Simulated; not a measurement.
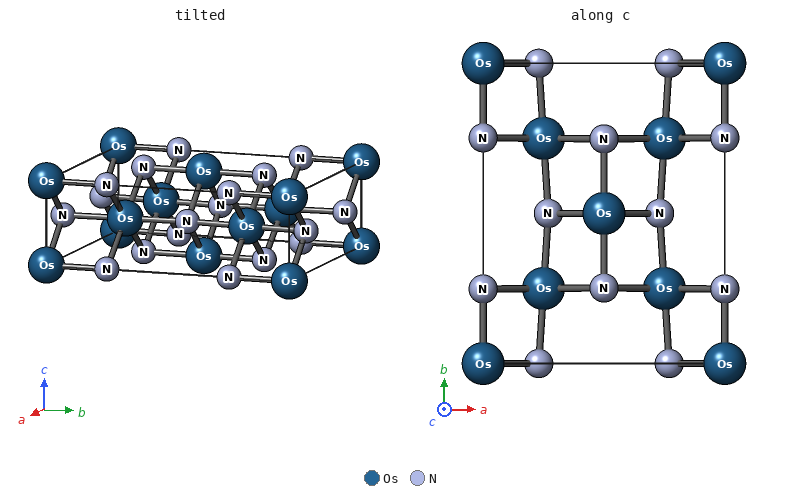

Shown here is a ball-and-stick view of the crystal, taken slightly off an axis and along the c axis. The outline marks the conventional unit cell. Cell: a = 6.69 Å, b = 8.31 Å, c = 2.76 Å, α = 90.00°, β = 90.00°, γ = 90.00°.

The cell started as a structure type filled with these elements by a generator (whether the compound takes this form wasn't checked). Earlier steps of the study, as a rule a relaxation of our own, may have changed the cell and positions, so they can lie some per cent off the listed ones. The program was used for an electronic-structure calculation on it.

### Summary of the structure:

The solid is Os3N4. It belongs to space group Cmmm (No. 65) and has a base-centred orthorhombic lattice. Atoms per cell: 14 (6 Os, 8 N). Around each Os lie six N in a distorted octahedral arrangement at about 2.1 to 2.2 Å. N takes two kinds of site: 4h with four Os at about 2.1 Å; 4i with five Os in a distorted square pyramidal arrangement at about 2.1 to 2.2 Å. Not all metal-metal contacts are counted. The bonds build a three-dimensional framework.

Results below were computed with an electronic-structure code, DFT PBE, scalar-relativistic, plane waves, PAW; the settings were 420 eV cutoff, k-points about 0.16 Å⁻¹ apart, Gaussian smearing of 0.1 eV, no spin polarisation.

### Is it conducting or gapped at this level?

A metal: bands cross the Fermi level.

### What are the atomic charges by Bader's partition?

Os +1.42 to +1.46 e; N -1.10 to -1.05 e.

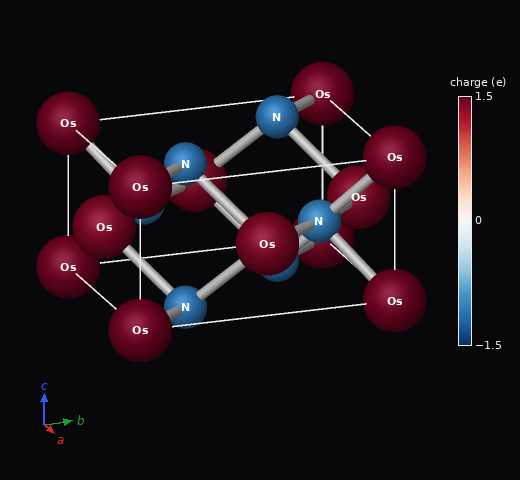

The atoms coloured by those charges. The run's cell of 7 atoms is drawn, so axes and origin can differ from the first picture.

### Is this an equilibrium geometry for the method given?

Yes. All forces vanish to within 0.01 eV/Å. The pressure is 0.0 GPa, close to zero.
